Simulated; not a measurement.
## The substitutional impurity I_O in SrO (Fm-3m) at charge +1

Wanted: the geometry of I_O at charge +1 in SrO (Fm-3m), and the states that it brings. We take a cell of 54 host atoms with 1 O taken out and 1 I put in.

Program: an electronic-structure code. Level of theory: plane-wave PAW DFT, r2SCAN; relaxation and single points of a defect supercell at fixed charge in a uniform background. Results are calculated unless marked as measured.

### 1. Set-up

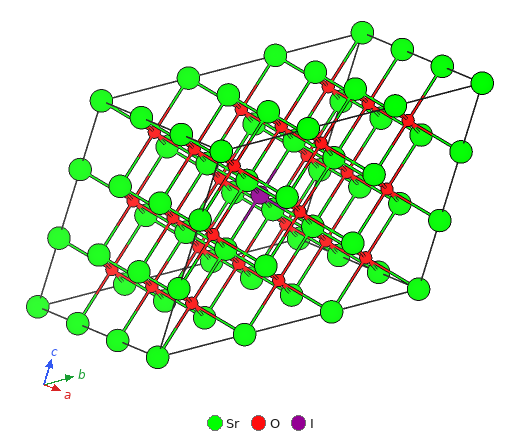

The cell as given, slightly off an axis (strontium green, oxygen red, iodine purple). Bonds to atoms that aren't drawn are left out. Some periodic images of atoms are drawn too.

The cell holds 54 atoms: 27 Sr, 26 O and 1 I. Its edges and angles: a = 10.947 Å, b = 10.947 Å, c = 10.947 Å, α = 60.0°, β = 60.0°, γ = 60.0°. It derives from SrO (space group Fm-3m). Nearest the centre at fractional (0.667, 0.667, 0.333): I52 at 0.00 Å, Sr27 at 2.58 Å, Sr33 at 2.58 Å, Sr31 at 2.58 Å, Sr43 at 2.58 Å, Sr45 at 2.58 Å, Sr49 at 2.58 Å, O46 at 3.65 Å. The cell carries charge +1.

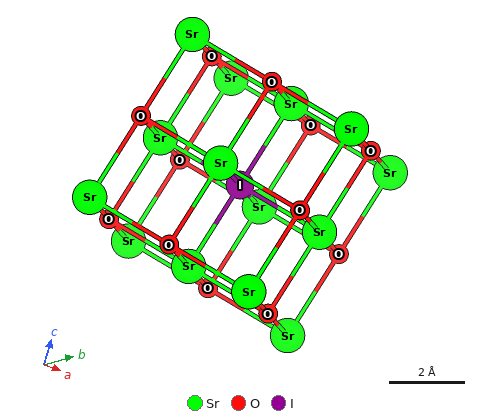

The atoms within 5 Å of the centre.

The host's dielectric constants go in as inputs: 3.86 for the electrons alone, 21.43 with the ions, computed on the host (DFPT, PBEsol, on the r2SCAN cell), and a cell off the functional's own equilibrium shifts the ionic part.

The cell's shortest repeat is 10.9 Å.

### 2. Relaxation, r2SCAN

Random displacements of about 0.05 Å break the site symmetry at the start, so that the relaxation can reach a distorted minimum if there is one. Forces are taken at one point at (¼, ¼, ¼). The cell holds 1 electron fewer than the neutral one, with a uniform background that keeps it neutral on the whole.

qp1.relax/input.yaml reads:

```yaml
crystal:
  lattice:
    - [0.0, 7.74040792, 7.74040792]
    - [7.74040792, 0.0, 7.74040792]
    - [7.74040792, 7.74040792, 0.0]
  atoms:
    - { symbol: Sr, position: [0.16666667, 0.16666667, 0.16666667] }
    - { symbol: O, position: [0.0, 0.0, 0.0] }
    - { symbol: Sr, position: [0.16666667, 0.16666667, 0.5] }
    - { symbol: O, position: [0.0, 0.0, 0.33333333] }
    - { symbol: Sr, position: [0.16666667, 0.16666667, 0.83333333] }
    - { symbol: O, position: [0.0, 0.0, 0.66666667] }
    - { symbol: Sr, position: [0.16666667, 0.5, 0.16666667] }
    - { symbol: O, position: [0.0, 0.33333333, 0.0] }
    - { symbol: Sr, position: [0.16666667, 0.5, 0.5] }
    - { symbol: O, position: [0.0, 0.33333333, 0.33333333] }
    - { symbol: Sr, position: [0.16666667, 0.5, 0.83333333] }
    - { symbol: O, position: [0.0, 0.33333333, 0.66666667] }
    - { symbol: Sr, position: [0.16666667, 0.83333333, 0.16666667] }
    - { symbol: O, position: [0.0, 0.66666667, 0.0] }
    - { symbol: Sr, position: [0.16666667, 0.83333333, 0.5] }
    - { symbol: O, position: [0.0, 0.66666667, 0.33333333] }
    - { symbol: Sr, position: [0.16666667, 0.83333333, 0.83333333] }
    - { symbol: O, position: [0.0, 0.66666667, 0.66666667] }
    - { symbol: Sr, position: [0.5, 0.16666667, 0.16666667] }
    - { symbol: O, position: [0.33333333, 0.0, 0.0] }
    - { symbol: Sr, position: [0.5, 0.16666667, 0.5] }
    - { symbol: O, position: [0.33333333, 0.0, 0.33333333] }
    - { symbol: Sr, position: [0.5, 0.16666667, 0.83333333] }
    - { symbol: O, position: [0.33333333, 0.0, 0.66666667] }
    - { symbol: Sr, position: [0.5, 0.5, 0.16666667] }
    - { symbol: O, position: [0.33333333, 0.33333333, 0.0] }
    - { symbol: Sr, position: [0.5, 0.5, 0.5] }
    - { symbol: O, position: [0.33333333, 0.33333333, 0.33333333] }
    - { symbol: Sr, position: [0.5, 0.5, 0.83333333] }
    - { symbol: O, position: [0.33333333, 0.33333333, 0.66666667] }
    - { symbol: Sr, position: [0.5, 0.83333333, 0.16666667] }
    - { symbol: O, position: [0.33333333, 0.66666667, 0.0] }
    - { symbol: Sr, position: [0.5, 0.83333333, 0.5] }
    - { symbol: O, position: [0.33333333, 0.66666667, 0.33333333] }
    - { symbol: Sr, position: [0.5, 0.83333333, 0.83333333] }
    - { symbol: O, position: [0.33333333, 0.66666667, 0.66666667] }
    - { symbol: Sr, position: [0.83333333, 0.16666667, 0.16666667] }
    - { symbol: O, position: [0.66666667, 0.0, 0.0] }
    - { symbol: Sr, position: [0.83333333, 0.16666667, 0.5] }
    - { symbol: O, position: [0.66666667, 0.0, 0.33333333] }
    - { symbol: Sr, position: [0.83333333, 0.16666667, 0.83333333] }
    - { symbol: O, position: [0.66666667, 0.0, 0.66666667] }
    - { symbol: Sr, position: [0.83333333, 0.5, 0.16666667] }
    - { symbol: O, position: [0.66666667, 0.33333333, 0.0] }
    - { symbol: Sr, position: [0.83333333, 0.5, 0.5] }
    - { symbol: O, position: [0.66666667, 0.33333333, 0.33333333] }
    - { symbol: Sr, position: [0.83333333, 0.5, 0.83333333] }
    - { symbol: O, position: [0.66666667, 0.33333333, 0.66666667] }
    - { symbol: Sr, position: [0.83333333, 0.83333333, 0.16666667] }
    - { symbol: O, position: [0.66666667, 0.66666667, 0.0] }
    - { symbol: Sr, position: [0.83333333, 0.83333333, 0.5] }
    - { symbol: I, position: [0.66666667, 0.66666667, 0.33333333] }
    - { symbol: Sr, position: [0.83333333, 0.83333333, 0.83333333] }
    - { symbol: O, position: [0.66666667, 0.66666667, 0.66666667] }
  host:
    repeats: [3, 3, 3]
    atoms:
      - { symbol: Sr, position: [0.5, 0.5, 0.5] }
      - { symbol: O, position: [0.0, 0.0, 0.0] }
total_charge: 1
basis:
  ecutwfc: 500
  xc_grid: 2
hamiltonian:
  xc: r2scan
  pseudopotentials: { kind: paw, paw: { folder: soft_1 } }
kpoints:
  mp_grid: { grid: [1, 1, 1], shift: [0.25, 0.25, 0.25] }
scf:
  occupations: { method: fixed }
  max_iter: 100
output:
  forces: true
  charged_corrections:
    epsilon: 3.86
    static_epsilon: 21.43
    defect_position: [0.666667, 0.666667, 0.333333]
relax:
  f_tol: 0.02
  max_steps: 80
  random_displacement: { amplitude: 0.05, seed: 5676 }
checkpoint:
  write: "../qp1.relax.run"
  compress: false
  write_wavefunctions: true
  write_every: 100000
```

On the command line:

```
> dft run input.yaml --threads 4 --pin off --max-ram 15073MiB --backend cpu --events-out ev --progress --plain --runs-dir out
```

Numbers of over 12 decimals in the logs are rounded to 6 here.

Log:

```text
[... repeated set-up lines and file paths are left out, and long positions are rounded to six places ...]
Engine: dft, x86_64-unknown-linux-gnu
Pseudopotentials: kind: paw
Pseudopotential: Sr, paw, valence charge 10, recommended cutoff 500 eV (meta_gga), soft_1/Sr.paw
Pseudopotential: O, paw, valence charge 6, recommended cutoff 500 eV (meta_gga), soft_1/O.paw
Pseudopotential: I, paw, valence charge 17, recommended cutoff 500 eV (meta_gga), soft_1/I.paw
Functional definition: r2SCAN
  parameter k0 = 0.174
  parameter k1 = 0.065
  parameter a1 = 4.9479
  exchange = r2scan_x(k0 = k0, k1 = k1, a1 = a1)
  correlation = r2scan_c
Crystal: 54 atoms, lattice volume = 927.516 Å³
Basis set: ecut = 500 eV, 23505 PW (Γ), exchange–correlation on 160×160×160 points (8 copies of the dense FFT grid, shifted against one another)
Bands: 275, of which v1, the nominal top of the filled ones, is band 221 counted from 1 (220 counted from 0)
Symmetry: 1 space group operations
k-points: 1
Non-local potential: Sr, projectors of the file, l = 0: 3, l = 1: 2, l = 2: 2
Non-local potential: O, projectors of the file, l = 0: 2, l = 1: 2, l = 2: 1
Non-local potential: I, projectors of the file, l = 0: 2, l = 1: 2, l = 2: 2, l = 3: 1
PAW form: soft (Blöchl's): semilocal exchange-correlation on the pseudo side does not see the compensation charge
PAW frozen core: Sr, regenerated for the run's functional (the file was generated under x = pbe(κ = 0.804, μ = 0.219515), c = pbe(β = 0.066725))
PAW frozen core: O, regenerated for the run's functional (the file was generated under x = pbe(κ = 0.804, μ = 0.219515), c = pbe(β = 0.066725))
PAW frozen core: I, regenerated for the run's functional (the file was generated under x = pbe(κ = 0.804, μ = 0.219515), c = pbe(β = 0.066725))
PAW one-centre angular grid: Sr, 302 points (default); XC on 160 Gauss nodes
PAW one-centre angular grid: O, 302 points (default); XC on 160 Gauss nodes
PAW one-centre angular grid: I, 590 points (default); XC on 160 Gauss nodes
Initial density: superposition of atomic densities (chi_scale 0.1, normalization cell, long waves kept (reshape's long-wave potential 0.03 eV rms))
Initial wavefunctions: pseudopotential atomic-orbital guess
Functional: x = r2scan, c = r2scan; τ floored in thin density (d = 2e-4 eV/Å³)
SCF iter   1: F=—  HF=-118391.394904 eV  |F-HF|=—  |Δ(HF+E_count)|=         —  Δρ=7.14e-2  dr2=3.94e1  dr2_τ=2.01e0  ethr=3.10e-3  ⟨swp⟩=10.0  Hψ=1381  notcnv=0  defer=51
preconditioner: auto → Resta (q_TF=auto, 2.411 Å⁻¹)  ε∞=3.2  [insulator: Δε(μ)=2.654 eV  Ē_g=15.940 eV  n_scr=228 (ndim 8)  ℏωp=23.7 eV  f_vac=0.000  ε∞_Penn≈3.2]
SCF iter   2: F=—  HF=-118390.083438 eV  |F-HF|=—  |Δ(HF+E_count)|=    1.31e0  Δρ=2.92e-2  dr2=1.07e1  dr2_τ=1.17e0  ethr=3.10e-3  ⟨swp⟩=6.0  Hψ=691  notcnv=0  defer=51
SCF iter   3: F=—  HF=-118389.769093 eV  |F-HF|=—  |Δ(HF+E_count)|=   3.14e-1  Δρ=1.61e-2  dr2=2.46e0  dr2_τ=1.71e-1  ethr=2.42e-3  ⟨swp⟩=3.0  Hψ=315  notcnv=0  defer=51
SCF iter   4: F=—  HF=-118390.382522 eV  |F-HF|=—  |Δ(HF+E_count)|=   6.13e-1  Δρ=6.73e-3  dr2=5.14e-1  dr2_τ=2.12e-2  ethr=5.58e-4  ⟨swp⟩=4.0  Hψ=384  notcnv=0  defer=52
SCF iter   5: F=—  HF=-118390.416155 eV  |F-HF|=—  |Δ(HF+E_count)|=   3.36e-2  Δρ=2.34e-3  dr2=5.01e-2  dr2_τ=3.68e-3  ethr=1.16e-4  ⟨swp⟩=5.0  Hψ=459  notcnv=0  defer=52
SCF iter   6: F=—  HF=-118390.412169 eV  |F-HF|=—  |Δ(HF+E_count)|=   3.99e-3  Δρ=5.04e-4  dr2=2.83e-3  dr2_τ=2.06e-4  ethr=1.13e-5  ⟨swp⟩=5.0  Hψ=522  notcnv=0  defer=52
SCF iter   7: F=—  HF=-118390.414265 eV  |F-HF|=—  |Δ(HF+E_count)|=   2.10e-3  Δρ=1.63e-4  dr2=1.58e-4  dr2_τ=2.44e-5  ethr=6.41e-7  ⟨swp⟩=3.0  Hψ=453  notcnv=0  defer=52
SCF iter   8: F=—  HF=-118390.414351 eV  |F-HF|=—  |Δ(HF+E_count)|=   8.52e-5  Δρ=5.03e-5  dr2=1.85e-5  dr2_τ=1.91e-6  ethr=3.57e-8  ⟨swp⟩=2.0  Hψ=449  notcnv=0  defer=52
SCF iter   9: F=—  HF=-118390.414356 eV  |F-HF|=—  |Δ(HF+E_count)|=   5.78e-6  Δρ=3.97e-5  dr2=1.22e-5  dr2_τ=1.21e-6  ethr=2.26e-9  ⟨swp⟩=5.0  Hψ=1015  notcnv=0
SCF iter  10: F=-118390.414354 eV  HF=-118390.414354 eV  |F-HF|=3.92e-7  |Δ(HF+E_count)|=   2.26e-6  Δρ=8.77e-6  dr2=5.90e-7  dr2_τ=4.74e-8  ethr=2.26e-9  ⟨swp⟩=5.0  Hψ=823  notcnv=0
SCF 1 converged in 10 iterations: F = -118390.414354 eV  dr2 = 5.90e-7
  greatest PAW one-centre occupation: 0.999 electrons in one spin orbital (limit 2), on the I atom at site 51 (counted from 0), in its partial waves of l = 2
relax step   1: F+E_penalty+E_count = -118390.41435369 eV  Δ(F+E_penalty+E_count) = +0.000e0 eV  max|allowed force component| = 8.201e0 eV/Å  Δτ_max = 0.0000 Å  (10 SCF iters, dr2 threshold 1.00e-5 eV, accepted)
[... the SCF cycles and remarks between the steps are left out from here to the last step ...]
relax step   2: F+E_penalty+E_count = -118395.50617048 eV  Δ(F+E_penalty+E_count) = -5.092e0 eV  max|allowed force component| = 2.837e0 eV/Å  Δτ_max = 0.1950 Å  (6 SCF iters, dr2 threshold 1.00e-4 eV, accepted)
relax step   3: F+E_penalty+E_count = -118396.91052289 eV  Δ(F+E_penalty+E_count) = -1.404e0 eV  max|allowed force component| = 3.281e-1 eV/Å  Δτ_max = 0.1932 Å  (7 SCF iters, dr2 threshold 1.00e-4 eV, accepted)
relax step   4: F+E_penalty+E_count = -118396.92742222 eV  Δ(F+E_penalty+E_count) = -1.690e-2 eV  max|allowed force component| = 1.661e-1 eV/Å  Δτ_max = 0.0566 Å  (6 SCF iters, dr2 threshold 6.73e-6 eV, accepted)
relax step   5: F+E_penalty+E_count = -118396.96946443 eV  Δ(F+E_penalty+E_count) = -4.204e-2 eV  max|allowed force component| = 2.554e-2 eV/Å  Δτ_max = 0.0285 Å  (6 SCF iters, dr2 threshold 1.73e-6 eV, accepted)
SCF iter   1: F=—  HF=-118396.967560 eV  |F-HF|=—  |Δ(HF+E_count)|=         —  Δρ=1.42e-4  dr2=2.24e-4  dr2_τ=2.49e-3  ethr=2.85e-7  ⟨swp⟩=6.0  Hψ=710  notcnv=0  defer=52
SCF iter   2: F=—  HF=-118396.968007 eV  |F-HF|=—  |Δ(HF+E_count)|=   4.47e-4  Δρ=6.80e-5  dr2=5.36e-5  dr2_τ=3.16e-6  ethr=5.06e-8  ⟨swp⟩=2.0  Hψ=511  notcnv=0  defer=52
SCF iter   3: F=—  HF=-118396.969734 eV  |F-HF|=—  |Δ(HF+E_count)|=   1.73e-3  Δρ=2.66e-5  dr2=5.16e-6  dr2_τ=7.80e-7  ethr=1.21e-8  ⟨swp⟩=2.0  Hψ=389  notcnv=0  defer=52
SCF iter   4: F=—  HF=-118396.969734 eV  |F-HF|=—  |Δ(HF+E_count)|=   3.53e-7  Δρ=1.06e-5  dr2=7.87e-7  dr2_τ=1.07e-7  ethr=1.17e-9  ⟨swp⟩=2.0  Hψ=409  notcnv=0  defer=52
SCF iter   5: F=-118396.969734 eV  HF=-118396.969734 eV  |F-HF|=1.07e-8  |Δ(HF+E_count)|=   1.56e-7  Δρ=2.73e-6  dr2=6.07e-8  dr2_τ=8.80e-9  ethr=2.26e-11  ⟨swp⟩=3.0  Hψ=1124  notcnv=0
SCF 6 converged in 5 iterations: F = -118396.969734 eV  dr2 = 6.07e-8
relax step   6: F+E_penalty+E_count = -118396.96973415 eV  Δ(F+E_penalty+E_count) = -2.697e-4 eV  max|allowed force component| = 4.938e-3 eV/Å  Δτ_max = 0.0021 Å  (5 SCF iters, accepted)
NSCF: frozen V_eff on 1 k-points
the band table was solved once a step of the walk had ended and its energy, with any forces and stress, was formed, with the checks that follow a solve (1480 applications of the Hamiltonian). They found nothing against the state; [...]
iter 1 solved again at ethr=1.37e-11 eV; its pass at ethr=3.10e-3 eV (dr2=6.08e-8 eV) is discarded
SCF iter   1: F=—  HF=-118396.969734 eV  |F-HF|=—  |Δ(HF+E_count)|=         —  Δρ=2.73e-6  dr2=6.08e-8  dr2_τ=8.82e-9  ethr=1.37e-11  ⟨swp⟩=1.0  Hψ=766  notcnv=0
SCF iter   2: F=-118396.969734 eV  HF=-118396.969734 eV  |F-HF|=7.76e-9  |Δ(HF+E_count)|=   1.04e-8  Δρ=1.62e-6  dr2=2.35e-8  dr2_τ=1.72e-9  ethr=1.37e-11  ⟨swp⟩=4.0  Hψ=757  notcnv=0
SCF 7 converged in 2 iterations: F = -118396.969734 eV  dr2 = 2.35e-8
NSCF: frozen V_eff on 1 k-points
the band table was solved once a step of the walk had ended and its energy, with any forces and stress, was formed, with the checks that follow a solve (963 applications of the Hamiltonian). They found nothing against the state; [...]
SCF converged after 2 iterations
Free energy (F): -118396.969734 eV
Harris-Foulkes:  -118396.969734 eV  (|F-HF|=7.76e-9)
Internal energy: -118396.969734 eV  (E = F + TS)
E sigma→0 (E₀):  -118396.969734 eV
Fermi energy:    7.859560 eV
--- Per-component energies (eV) ---
  E_band       = -2127.796259
  E_kinetic    = 10955.521489
  E_local      = -25340.309104  (includes V_loc(G=0)·N_el)
  E_nonlocal   = 7742.564330
  E_hartree    = 7115.833200
  E_xc         = -6458.359875
  E_vxc        = -7462.266952  (∫ρ·V_xc dr)
  E_paw        = -82305.107522  (= ΣΔE_a)
  E_vpaw       = -2680.847449  (= ΣTr[D̂ρ^β])
  E_aug_tail   = 0.006303  (compensation charges beyond the density's cutoff)
  E_vtau       = 425.868736  (kinetic-family band-sum trace: ∫τ·v_τ [+ j·A + Jᵃ·Aᵃ] dr)
  E_ewald      = -30102.418198
  E_core_change = -4.700356  (= ΣΔE_core)
  E_smearing   = -0.000000  (= −TS)
  E_closure    = 0.000000  (closes the sum)
  E_deformation_potential = 18.971518  (in the stress; not in F)
  Σ components = -118396.969734   (vs F -118396.969734, Δ=0.00e0)
--- Forces (eV/Å), atoms counted from 1 ---
  atom   1  Sr    -0.00220346    -0.00314420    -0.00000048
  atom   2  O     -0.00077834     0.00008893    -0.00058210
  [... 24 atoms left out ...]
  atom  27  Sr    -0.00172410     0.00038287    -0.00330078
  [... 3 atoms left out ...]
  atom  31  Sr    -0.00092039    -0.00276198     0.00135143
  [... 1 atom left out ...]
  atom  33  Sr     0.00182036     0.00061744     0.00171224
  [... 2 atoms left out ...]
  atom  36  O     -0.00079527     0.00060887     0.00071860
  [... 6 atoms left out ...]
  atom  43  Sr    -0.00167099    -0.00157960    -0.00084322
  [... 1 atom left out ...]
  atom  45  Sr     0.00107852     0.00278058    -0.00009650
  [... 2 atoms left out ...]
  atom  48  O     -0.00003917    -0.00053243     0.00040823
  atom  49  Sr     0.00114803    -0.00067738     0.00150297
  [... 2 atoms left out ...]
  atom  52  I     -0.00010577     0.00054805    -0.00209449
  [... 1 atom left out ...]
  atom  54  O     -0.00105874    -0.00024395    -0.00030691
  max |Σ_I F_I| component: 6.81e-3 eV/Å
--- Charged-cell corrections in eV (Makov–Payne, q = +1.000 e, ε = 21.430) ---
  F (periodic)     = -118396.969734  (uncorrected; the corrections below are reported, never added to it)
  E_corr1          = +0.099502  (monopole, q²α_M/2εL)
  F Makov-Payne    = -118396.870232  (F + E_corr1; no measured alignment; for a localised charge, not one spread in a band: unchecked)
  no potential alignment in this run, which stands beside a crystal: run the host's input off dft write-host-input, and read the two finished runs by dft place-levels (neither reads a slab, a wire or a sheet, whose cell leaves a vacuum)
--- Band table (eV) ---
  k-point 0: bands = ["-37.3363", "-37.3363", "-37.3116", "-37.3100", [... 267 left out ...] "15.8915", "15.8918", "15.9887", "16.1631"]
--- Relaxed structure (6 steps of the walk, 6 accepted, 0 SCFs on fresh bases) ---
  F+E_penalty+E_count = -118396.96973415 eV   max|allowed force component| = 4.938e-3 eV/Å
  atoms:
    - { symbol: Sr, position: [0.166706, 0.166809, 0.167284] }
    - { symbol: O, position: [0.005015, 0.005134, -0.005432] }
    [... 24 atoms left out ...]
    - { symbol: Sr, position: [0.479015, 0.479175, 0.520596] }
    [... 3 atoms left out ...]
    - { symbol: Sr, position: [0.478937, 0.854606, 0.145144] }
    [... 1 atom left out ...]
    - { symbol: Sr, position: [0.478862, 0.854493, 0.520564] }
    [... 2 atoms left out ...]
    - { symbol: O, position: [0.331956, 0.666830, 0.667563] }
    [... 6 atoms left out ...]
    - { symbol: Sr, position: [0.854531, 0.479067, 0.145133] }
    [... 1 atom left out ...]
    - { symbol: Sr, position: [0.854396, 0.479001, 0.520518] }
    [... 2 atoms left out ...]
    - { symbol: O, position: [0.666701, 0.332103, 0.667551] }
    - { symbol: Sr, position: [0.854445, 0.854514, 0.145012] }
    [... 2 atoms left out ...]
    - { symbol: I, position: [0.666733, 0.666876, 0.332753] }
    [... 1 atom left out ...]
    - { symbol: O, position: [0.666634, 0.666778, 0.667538] }
```

The job ended after 58 s (4 threads of Intel Xeon 6975P-C (Granite Rapids), shared host; peak memory 2.4 GiB; 3.6 min of CPU time).

Step by step:

```csv
step,energy less that of the first step (eV),largest force component (eV/Å)
1,0.0000,8.2011
2,-5.0918,2.8370
3,-6.4962,0.3281
4,-6.5131,0.1661
5,-6.5551,0.0255
6,-6.5554,0.0049
```

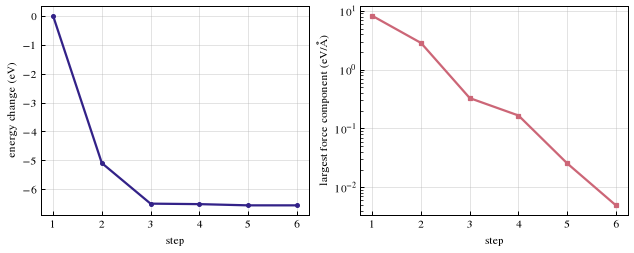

Energy and largest force along the relaxation.

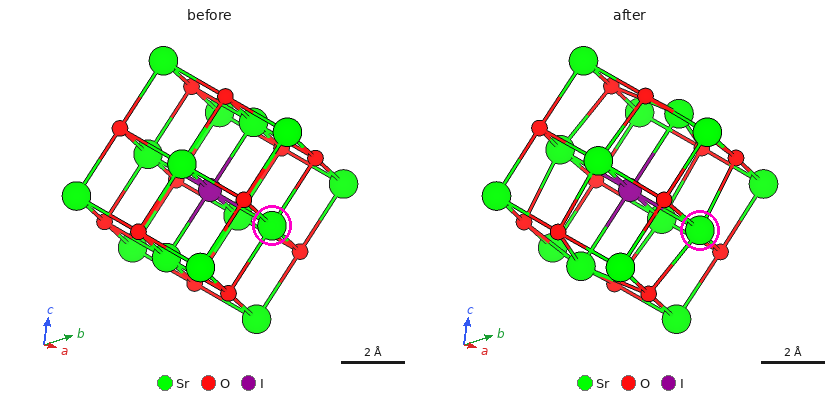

Before and after: the atoms that start within 5 Å of the centre. Sr49, which moves most, is ringed if it is among them.

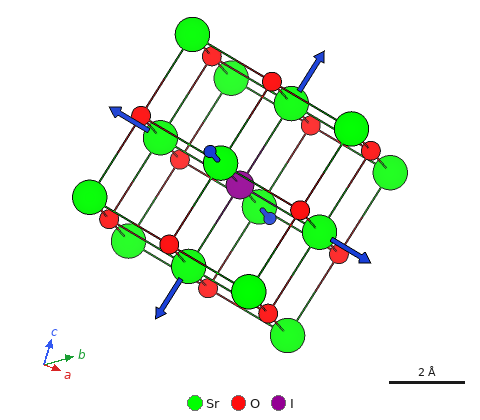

Displacements in the relaxation from the typed sites near the centre, exaggerated, the mean shift taken out; the longest in the cell stands for 0.33 Å.

The atoms that moved most (Å, from the sites as typed, ahead of the random displacement, the mean shift of all atoms taken out):

```csv
atom,dx,dy,dz,length
Sr49,-0.001,-0.001,0.326,0.326
Sr31,0.001,-0.326,0.000,0.326
Sr43,-0.326,0.001,0.001,0.326
Sr33,0.326,-0.001,-0.001,0.326
Sr45,-0.001,0.326,-0.001,0.326
Sr27,0.001,0.001,-0.325,0.325
O20,0.000,-0.077,0.000,0.077
O8,-0.077,-0.001,-0.001,0.077
```

The largest force component ends at 0.0049 eV/Å, within the tolerance of 0.02 eV/Å. The energy fell by 6.56 eV, counted from the randomly displaced start.

Neighbours of I52 at the end:

```csv
atom,distance (Å)
Sr49,2.905
Sr31,2.906
Sr27,2.906
Sr45,2.906
Sr33,2.906
Sr43,2.906
O40,3.663
O16,3.663
O50,3.663
O38,3.664
O34,3.664
O54,3.664
O46,3.664
O14,3.664
O22,3.664
O10,3.664
```

(Continued in part 2 of 2.)

[Logs are printed without paths, hosts, clocks, repeated set-up lines and the standing remarks that a program may print on its own settings, such as how far it seeks lower states.]

[Hosts, paths, dates, database ids (printed as entryN), source tags and the programs' standing remarks are cut or masked in the printed files.]

[A defect's name tells the site on which it was built; relaxed atoms can leave that site.]

[For some hosts the program warned that the k-mesh of the response run may be too coarse for force constants and the static dielectric constant; such warnings are not shown here.]
